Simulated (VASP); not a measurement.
# A VASP study of InSe (AM05): structure first, properties next

What structure and properties does AM05 give InSe, and how near are they to the measured ones? The steps: full relaxation (AM05), second relaxation, density, ELF and potential (AM05), bands along the symmetry lines (AM05), density of states (AM05), zone-centre phonons (AM05) and bands along the symmetry lines (AM05 + SOC). The start is a computed cell from the Materials Project.

Main program and level: VASP 6.6.1; AM05; plane waves and PAW (In_d, Se), in the first sound run; inputs show where later runs differ.

The experiments to compare with:

For InSe, beta polytype, hexagonal (single crystal grown by modified Bridgman-Stockbarger method), “Indium selenide: an insight into electronic band structure and surface excitations” (2017, pmc:5469805) gives, by X-ray diffraction: lattice constant a (a = b) 4.005 ± 0.004 Å; lattice constant c 16.66 ± 0.004 Å.

## Step 1: The structure

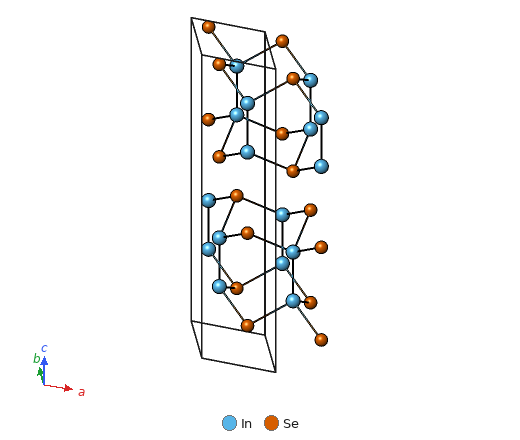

The starting structure, seen from a free direction (indium blue, selenium orange). 2×2×1 cells are drawn.

## Step 2: Full relaxation (AM05)

Properties are meant for the cell that this level of theory prefers, so cell and atoms are relaxed first (ISIF = 3) until forces and stress are small; EDIFFG sets the threshold. AM05 is built from the electron gas and the surface model, and does well on lattice constants.

Contents of INCAR:

```
SYSTEM = InSe
PREC = Accurate
ENCUT = 400
EDIFF = 1E-06
NELM = 100
ISMEAR = 0
SIGMA = 0.05
LREAL = .FALSE.
ALGO = Normal
GGA = AM
NBANDS = 47
LORBIT = 11
LWAVE = .FALSE.
LCHARG = .FALSE.
KPAR = 4
IBRION = 2
NSW = 60
ISIF = 3
EDIFFG = -0.01
```

Contents of POSCAR:

```
InSe
1.0
    4.0417341675      0.0000000000      0.0000000000
   -2.0208670837      3.5002444644      0.0000000000
    0.0000000000      0.0000000000     17.4284434000
In Se
4 4
Direct
    0.3333333300      0.6666666700      0.3303039600
    0.6666666700      0.3333333300      0.8303039600
    0.6666666700      0.3333333300      0.6696960400
    0.3333333300      0.6666666700      0.1696960400
    0.3333333300      0.6666666700      0.5973247600
    0.6666666700      0.3333333300      0.0973247600
    0.6666666700      0.3333333300      0.4026752400
    0.3333333300      0.6666666700      0.9026752400
```

Contents of KPOINTS:

```
Automatic mesh
0
Gamma
6 6 2
0 0 0
```

The projector-augmented-wave data sets are In_d and Se (PBE family, release 64).

Run with:

```bash
$ mpirun -np 4 vasp_std
```

Output:

```text
[banner, memory and clock lines left out]
running    4 mpi-ranks, on    1 nodes
 distrk:  each k-point on    1 cores,    4 groups
 distr:  one band on    1 cores,    1 groups

 POSCAR found type information on POSCAR InSe
 POSCAR found :  2 types and       8 ions
|                                                                             |
|               ----> ADVICE to this user running VASP <----                  |
|                                                                             |
|     You enforced a specific xc type in the INCAR file but a different       |
|     [... a line on the potential file left out ...]
|     I HOPE YOU KNOW WHAT YOU ARE DOING!                                     |
|                                                                             |

 LDA part: xc-table for (Slater+PW92), standard interpolation
 POSCAR, INCAR and KPOINTS ok, starting setup
 FFT: planning ... GRIDC
 FFT: planning ... GRID_SOFT
 FFT: planning ... GRID
 WAVECAR not read
 entering main loop
       N       E                     dE             d eps       ncg     rms          rms(c)
DAV:   1     0.706760024523E+03    0.70676E+03   -0.29486E+04  1316   0.148E+03
DAV:   2     0.738929369769E+02   -0.63287E+03   -0.61320E+03  1346   0.410E+02
DAV:   3    -0.239714348082E+02   -0.97864E+02   -0.95145E+02  1618   0.181E+02
DAV:   4    -0.298780181615E+02   -0.59066E+01   -0.58739E+01  1553   0.450E+01
DAV:   5    -0.300973733985E+02   -0.21936E+00   -0.21928E+00  1692   0.848E+00    0.953E+00
DAV:   6    -0.292139650997E+02    0.88341E+00   -0.15043E+00  1741   0.166E+01    0.548E+00
DAV:   7    -0.291798832341E+02    0.34082E-01   -0.98562E-01  1911   0.581E+00    0.135E+00
DAV:   8    -0.291735892094E+02    0.62940E-02   -0.10462E-01  1914   0.321E+00    0.964E-01
DAV:   9    -0.291766019611E+02   -0.30128E-02   -0.17616E-02  1564   0.534E-01    0.375E-01
DAV:  10    -0.291773722271E+02   -0.77027E-03   -0.19679E-03  2036   0.385E-01    0.190E-01
DAV:  11    -0.291779519888E+02   -0.57976E-03   -0.13310E-03  1612   0.210E-01    0.533E-02
DAV:  12    -0.291779435817E+02    0.84071E-05   -0.89587E-05  1940   0.769E-02    0.399E-02
DAV:  13    -0.291779761938E+02   -0.32612E-04   -0.54107E-05  1655   0.334E-02    0.126E-02
DAV:  14    -0.291779768312E+02   -0.63744E-06   -0.59089E-06  1531   0.294E-02
   1 F= -.29177977E+02 E0= -.29177977E+02  d E =-.291780E+02
 curvature:   0.00 expect dE= 0.000E+00 dE for cont linesearch  0.000E+00
 trial: gam= 0.00000 g(F)=  0.113E-02 g(S)=  0.213E-02 ort = 0.000E+00 (trialstep = 0.100E+01)
 search vector abs. value=  0.325E-02
 bond charge predicted
       N       E                     dE             d eps       ncg     rms          rms(c)
DAV:   1    -0.292026874128E+02   -0.24711E-01   -0.87072E-01  1716   0.980E+00    0.112E+00
DAV:   2    -0.291830833932E+02    0.19604E-01   -0.77438E-02  1755   0.323E+00    0.362E-01
DAV:   3    -0.291799717930E+02    0.31116E-02   -0.11674E-02  1888   0.117E+00    0.219E-01
DAV:   4    -0.291798701675E+02    0.10163E-03   -0.95786E-04  1713   0.161E-01    0.119E-01
DAV:   5    -0.291797414263E+02    0.12874E-03   -0.24899E-04  1756   0.207E-01    0.497E-02
DAV:   6    -0.291797408678E+02    0.55850E-06   -0.43191E-05  1740   0.407E-02    0.216E-02
DAV:   7    -0.291797424435E+02   -0.15757E-05   -0.60751E-06  1441   0.211E-02    0.858E-03
DAV:   8    -0.291797426321E+02   -0.18862E-06   -0.93448E-07   932   0.113E-02
   2 F= -.29179743E+02 E0= -.29179743E+02  d E =-.176580E-02
[... from here on, the cycles between the ionic steps are left out ...]
   3 F= -.29179752E+02 E0= -.29179752E+02  d E =-.177512E-02
   4 F= -.29180610E+02 E0= -.29180610E+02  d E =-.858517E-03
   5 F= -.29180926E+02 E0= -.29180926E+02  d E =-.117424E-02
   6 F= -.29181530E+02 E0= -.29181530E+02  d E =-.603911E-03
   7 F= -.29182393E+02 E0= -.29182393E+02  d E =-.146730E-02
   8 F= -.29182455E+02 E0= -.29182455E+02  d E =-.152880E-02
   9 F= -.29183415E+02 E0= -.29183415E+02  d E =-.960492E-03
  10 F= -.29185560E+02 E0= -.29185560E+02  d E =-.310532E-02
  11 F= -.29186382E+02 E0= -.29186382E+02  d E =-.392693E-02
  12 F= -.29186623E+02 E0= -.29186623E+02  d E =-.416761E-02
  13 F= -.29187035E+02 E0= -.29187035E+02  d E =-.412008E-03
  14 F= -.29188163E+02 E0= -.29188163E+02  d E =-.154084E-02
  15 F= -.29189919E+02 E0= -.29189919E+02  d E =-.329617E-02
  16 F= -.29191706E+02 E0= -.29191706E+02  d E =-.508371E-02
  17 F= -.29191803E+02 E0= -.29191803E+02  d E =-.518015E-02
  18 F= -.29192145E+02 E0= -.29192145E+02  d E =-.342255E-03
  19 F= -.29192805E+02 E0= -.29192805E+02  d E =-.100235E-02
  20 F= -.29192542E+02 E0= -.29192542E+02  d E =-.738786E-03
  21 F= -.29192953E+02 E0= -.29192953E+02  d E =-.115027E-02
  22 F= -.29193429E+02 E0= -.29193429E+02  d E =-.476162E-03
  23 F= -.29193583E+02 E0= -.29193583E+02  d E =-.629702E-03
  24 F= -.29193461E+02 E0= -.29193461E+02  d E =-.507791E-03
  25 F= -.29193607E+02 E0= -.29193607E+02  d E =-.653970E-03
  26 F= -.29193865E+02 E0= -.29193865E+02  d E =-.257944E-03
  27 F= -.29193875E+02 E0= -.29193875E+02  d E =-.268512E-03
 curvature:  -2.29 expect dE=-0.167E-03 dE for cont linesearch -0.102E-05
 ZBRENT: interpolating
 opt :   1.1044  next Energy=   -29.193876 (dE=-0.269E-03)
 bond charge predicted
       N       E                     dE             d eps       ncg     rms          rms(c)
DAV:   1    -0.291938720991E+02    0.35070E-05   -0.14679E-03  1416   0.163E-01    0.157E-02
DAV:   2    -0.291938773934E+02   -0.52943E-05   -0.66312E-05  1680   0.507E-02    0.669E-03
DAV:   3    -0.291938769082E+02    0.48514E-06   -0.18760E-06   775   0.998E-03
  28 F= -.29193877E+02 E0= -.29193877E+02  d E =-.269929E-03
 curvature:  -2.07 expect dE=-0.123E-03 dE for cont linesearch -0.331E-06
 trial: gam= 0.05625 g(F)=  0.238E-04 g(S)=  0.354E-04 ort =-0.179E-04 (trialstep = 0.913E+00)
 search vector abs. value=  0.635E-04
 reached required accuracy - stopping structural energy minimisation
```

Wall time 5.5 min (4 MPI ranks of Intel Xeon 6975P-C (Granite Rapids), shared host); peak memory 1.4 GiB; 22 min of CPU time.

The logs omit lines about the potential files and the build; timing stands in the text.

OUTCAR, selected parts (step 2):

```text
ion  position               nearest neighbor table
   1  0.333  0.667  0.330-   7 2.65   7 2.65   7 2.65   4 2.80
   2  0.667  0.333  0.830-   8 2.65   8 2.65   8 2.65   3 2.80
   3  0.667  0.333  0.670-   5 2.65   5 2.65   5 2.65   2 2.80
   4  0.333  0.667  0.170-   6 2.65   6 2.65   6 2.65   1 2.80
   5  0.333  0.667  0.597-   3 2.65   3 2.65   3 2.65
   6  0.667  0.333  0.097-   4 2.65   4 2.65   4 2.65
   7  0.667  0.333  0.403-   1 2.65   1 2.65   1 2.65
   8  0.333  0.667  0.903-   2 2.65   2 2.65   2 2.65

  LATTYP: Found a hexagonal cell.
 ALAT       =     4.0417341675
 C/A-ratio  =     4.3121201637

 Subroutine GETGRP returns: Found 24 space group operations
 (whereof 12 operations were pure point group operations)

The static configuration has the point symmetry D_3d.
 The point group associated with its full space group is D_6h.

 Found     14 irreducible k-points:

   k-points           NKPTS =     14   k-points in BZ     NKDIM =     14   number of bands    NBANDS=     47

   dimension x,y,z NGX =    28 NGY =   28 NGZ =  120
   dimension x,y,z NGXF=    56 NGYF=   56 NGZF=  240

   ENCUT  =  400.0 eV  29.40 Ry    5.42 a.u.   6.59  6.59 28.42*2*pi/ulx,y,z

   NELECT =      76.0000    total number of electrons

 k-points in reciprocal lattice and weights: Automatic mesh
   0.00000000  0.00000000  0.00000000       0.014
   0.16666667 -0.00000000  0.00000000       0.083
   0.33333333 -0.00000000  0.00000000       0.083
   0.50000000 -0.00000000  0.00000000       0.042
   0.16666667  0.16666667  0.00000000       0.083
   0.33333333  0.16666667  0.00000000       0.167
   0.33333333  0.33333333  0.00000000       0.028
   0.00000000  0.00000000  0.50000000       0.014
   0.16666667 -0.00000000  0.50000000       0.083
[...]
0.33333333  0.16666667  0.50000000       0.167
   0.33333333  0.33333333  0.50000000       0.028

 average (electrostatic) potential at core
       1 -97.6403       2 -97.6403       3 -97.6403       4 -97.6403       5 -54.6155
       6 -54.6155       7 -54.6155       8 -54.6155

 E-fermi :   3.1599

 k-point     1 :       0.0000    0.0000    0.0000
  band No.  band energies     occupation
    ...
     34       2.0320      2.00000
     35       2.0473      2.00000
     36       2.0776      2.00000
     37       2.0776      2.00000
     38       2.9128      2.00000
     39       3.7785      0.00000
     40       4.5142      0.00000
     41       5.2653      0.00000
     42       5.2947      0.00000
     43       7.4912      0.00000
    ...

 k-point     2 :       0.1667   -0.0000    0.0000
  band No.  band energies     occupation
    ...
     34       1.6914      2.00000
     35       1.7467      2.00000
     36       1.8073      2.00000
     37       2.2905      2.00000
     38       2.8047      2.00000
     39       4.8917      0.00000
     40       5.2389      0.00000
     41       5.8859      0.00000
     42       6.0427      0.00000
     43       6.8409      0.00000
    ...

 k-point     3 :       0.3333   -0.0000    0.0000
  band No.  band energies     occupation
    ...
     34       1.1724      2.00000
     35       1.2690      2.00000
     36       1.3416      2.00000
     37       2.1412      2.00000
     38       2.1719      2.00000
     39       4.8247      0.00000
     40       5.0405      0.00000
     41       5.2090      0.00000
     42       5.2213      0.00000
     43       6.8932      0.00000
    ...

  Total        0.0518743      0.0518743     -0.0221330      0.0000000      0.0000000     -0.0000000
  in kB        0.3251877      0.3251877     -0.1387467      0.0000000      0.0000000     -0.0000000
  external PRESSURE =       0.1705429 kB  Pullay stress =       0.0000000 kB

  energy-cutoff  :      400.00
  volume of cell :      255.58
      direct lattice vectors                 reciprocal lattice vectors
     4.021876553 -0.000000000 -0.000000000     0.248640153  0.143552459  0.000000000
    -2.010938277  3.483047266  0.000000000     0.000000000  0.287104918  0.000000000
    -0.000000000 -0.000000000 18.244849412     0.000000000 -0.000000000  0.054809989

 POSITION                                       TOTAL-FORCE (eV/Angst)
 -----------------------------------------------------------------------------------
     -0.00000      2.32203      5.95150        -0.000000      0.000000      0.004962
      2.01094      1.16102     15.07392         0.000000     -0.000000      0.004962
      2.01094      1.16102     12.29335         0.000000     -0.000000     -0.004962
     -0.00000      2.32203      3.17093        -0.000000      0.000000     -0.004962
     -0.00000      2.32203     11.02236         0.000000      0.000000      0.009931
      2.01094      1.16102      1.89993         0.000000     -0.000000      0.009931
      2.01094      1.16102      7.22249         0.000000     -0.000000     -0.009931
     -0.00000      2.32203     16.34492        -0.000000      0.000000     -0.009931
 -----------------------------------------------------------------------------------
    total drift:                                0.000008     -0.000005      0.000007

  FREE ENERGIE OF THE ION-ELECTRON SYSTEM (eV)
  ---------------------------------------------------
  free  energy   TOTEN  =       -29.1938769082 eV

  energy  without entropy=      -29.1938769082  energy(sigma->0) =      -29.19387691

 reached required accuracy - stopping structural energy minimisation

 total charge
# of ion       s       p       d       tot
------------------------------------------
    1        0.859   0.672   9.885  11.416
    2        0.859   0.672   9.885  11.416
    3        0.859   0.672   9.885  11.416
    4        0.859   0.672   9.885  11.416
    5        1.470   2.336   0.022   3.828
    6        1.470   2.336   0.022   3.828
    7        1.470   2.336   0.022   3.828
    8        1.470   2.336   0.022   3.828
--------------------------------------------------
tot          9.317  12.029  39.629  60.975

[... 3 further parts left out ...]
```

CONTCAR:

```
InSe
   1.00000000000000
     4.0218765533020351   -0.0000000000002979   -0.0000000000000000
    -2.0109382766015211    3.4830472660461389    0.0000000000000000
    -0.0000000000000000   -0.0000000000000000   18.2448494115962987
  In              Se
     4     4
Direct
     0.3333333300000021    0.6666666699999979    0.3262015598056617
     0.6666666699999979    0.3333333300000021    0.8262015598056619
     0.6666666699999979    0.3333333300000021    0.6737984401943381
     0.3333333300000021    0.6666666699999979    0.1737984401943382
     0.3333333300000021    0.6666666699999979    0.6041352858806958
     0.6666666699999979    0.3333333300000021    0.1041352858806957
     0.6666666699999979    0.3333333300000021    0.3958647141193043
     0.3333333300000021    0.6666666699999979    0.8958647141193042
```

The gap is read on the k-mesh alone, so it is an upper bound where the band edges lie off the mesh. The bonds form layers, held to each other by dispersion, which AM05 lacks, so the spacing between them is unreliable. The PAW data sets were made with PBE, which is usual practice but a small mismatch for other functionals. The run keeps the 24 symmetry operations of its start, so it cannot find a distortion of lower symmetry.

Relaxation path (22 of 28):

| step | energy less that of the first step (eV) | largest force (eV/Å) | pressure (GPa) | volume (Å³) |
| --- | --- | --- | --- | --- |
| 1 | 0.0000 | 0.0658 | -0.22 | 246.56 |
| 2 | -0.0018 | 0.0576 | 0.07 | 245.08 |
| 4 | -0.0026 | 0.0228 | 0.06 | 245.08 |
| 5 | -0.0029 | 0.0512 | 0.02 | 245.22 |
| 6 | -0.0036 | 0.0542 | 0.00 | 245.37 |
| 7 | -0.0044 | 0.0616 | 0.01 | 245.78 |
| 9 | -0.0054 | 0.0517 | 0.06 | 246.15 |
| 10 | -0.0076 | 0.0363 | 0.18 | 246.82 |
| 11 | -0.0084 | 0.0906 | 0.43 | 248.15 |
| 13 | -0.0091 | 0.0714 | 0.35 | 248.00 |
| 14 | -0.0102 | 0.0616 | 0.30 | 248.71 |
| 15 | -0.0119 | 0.0422 | 0.21 | 250.14 |
| 16 | -0.0137 | 0.0190 | 0.05 | 253.01 |
| 18 | -0.0142 | 0.0110 | -0.02 | 254.15 |
| 19 | -0.0148 | 0.0175 | -0.08 | 255.04 |
| 20 | -0.0146 | 0.0494 | -0.20 | 256.82 |
| 22 | -0.0155 | 0.0343 | -0.05 | 255.56 |
| 23 | -0.0156 | 0.0377 | 0.00 | 255.48 |
| 24 | -0.0155 | 0.0441 | 0.11 | 255.31 |
| 25 | -0.0156 | 0.0400 | 0.03 | 255.43 |
| 27 | -0.0159 | 0.0109 | 0.03 | 255.59 |
| 28 | -0.0159 | 0.0099 | 0.02 | 255.58 |

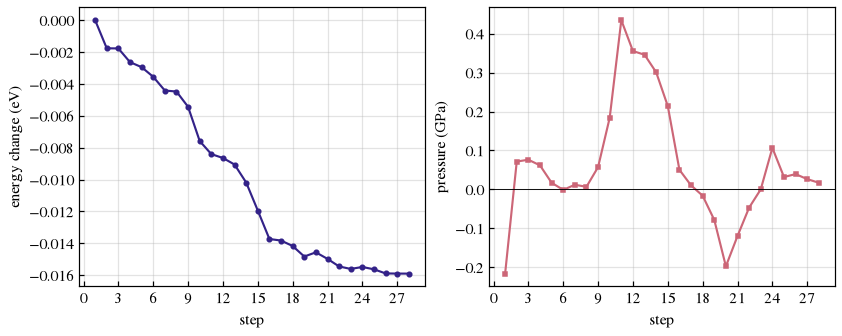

Energy and pressure along the relaxation.

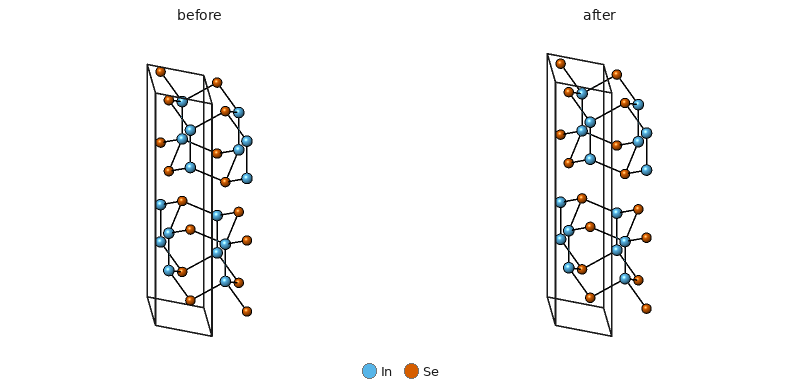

Before and after, at one scale.

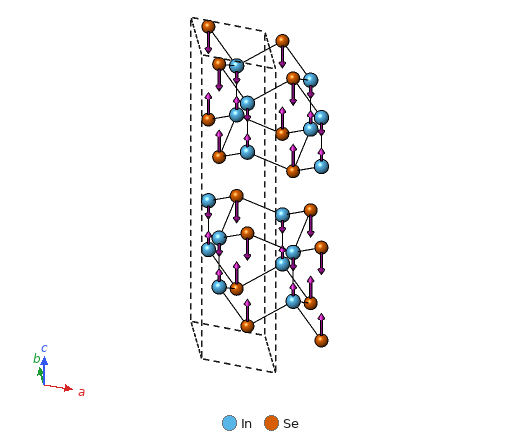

Displacements in the relaxation, exaggerated, measured against the changing cell; the longest in the cell stands for 0.12 Å. 2×2×1 cells are drawn.

| conventional cell, symmetrised | before | after | change |
| --- | --- | --- | --- |
| a (Å) | 4.042 | 4.022 | -0.5 % |
| b (Å) | 4.042 | 4.022 | -0.5 % |
| c (Å) | 17.428 | 18.245 | +4.7 % |
| volume (Å³/atom) | 30.82 | 31.95 | +3.7 % |

The atoms that moved most (Å, as changes of fractional coordinates times the final cell):

| atom | dx | dy | dz | length |
| --- | --- | --- | --- | --- |
| Se6 | 0.000 | 0.000 | 0.124 | 0.124 |
| Se7 | 0.000 | 0.000 | -0.124 | 0.124 |
| Se8 | 0.000 | 0.000 | -0.124 | 0.124 |
| Se5 | 0.000 | 0.000 | 0.124 | 0.124 |
| In1 | 0.000 | 0.000 | -0.075 | 0.075 |
| In4 | 0.000 | 0.000 | 0.075 | 0.075 |
| In2 | 0.000 | 0.000 | -0.075 | 0.075 |
| In3 | 0.000 | 0.000 | 0.075 | 0.075 |

The relaxed structure:

```
In Se
1.0
     4.02188    0.00000    0.00000
    -2.01094    3.48305    0.00000
     0.00000    0.00000   18.24485
In Se
4 4
Cartesian
  0.0000 2.3220 5.9515
  2.0109 1.1610 15.0739
  2.0109 1.1610 12.2934
  0.0000 2.3220 3.1709
  0.0000 2.3220 11.0224
  2.0109 1.1610 1.8999
  2.0109 1.1610 7.2225
  0.0000 2.3220 16.3449
```

Numbers from this step:

| Quantity | Value |
| --- | --- |
| electrons | 76 |
| bands | 47 |
| irreducible k-points | 14 |
| symmetry operations | 24 |
| free energy (TOTEN) | -29.19 eV |
| Fermi energy | 3.160 eV |
| pressure | 0.01705 GPa |
| metallic | no |
| valence top at k | 0, 0, 0 |
| conduction bottom at k | 0, 0, 0 |
| least direct gap at k | 0, 0, 0 |
| SCF cycles over all ionic steps | 195 |
| gap on the k-mesh | 0.8657 eV |
| least direct gap on the k-mesh | 0.8657 eV |

It ends with a largest force of 0.010 eV/Å and a pressure of 0.02 GPa.

[end of part 1 of 6]

[Lines on the potential files, build, host, timing and source positions are cut from VASP's logs without a mark.]

[Logs are printed without paths, hosts, clocks, repeated set-up lines and the standing remarks that a program may print on its own settings, such as how far it seeks lower states.]

[Hosts, paths, dates, database ids (printed as entryN), source tags and the programs' standing remarks are cut or masked in the printed files.]

[A measured line is paired with the nearest computed mode of its activity, which favours agreement.]

[In band tables of VASP the shares of atoms and orbitals are scaled to a sum of 1 inside the atoms' spheres.]
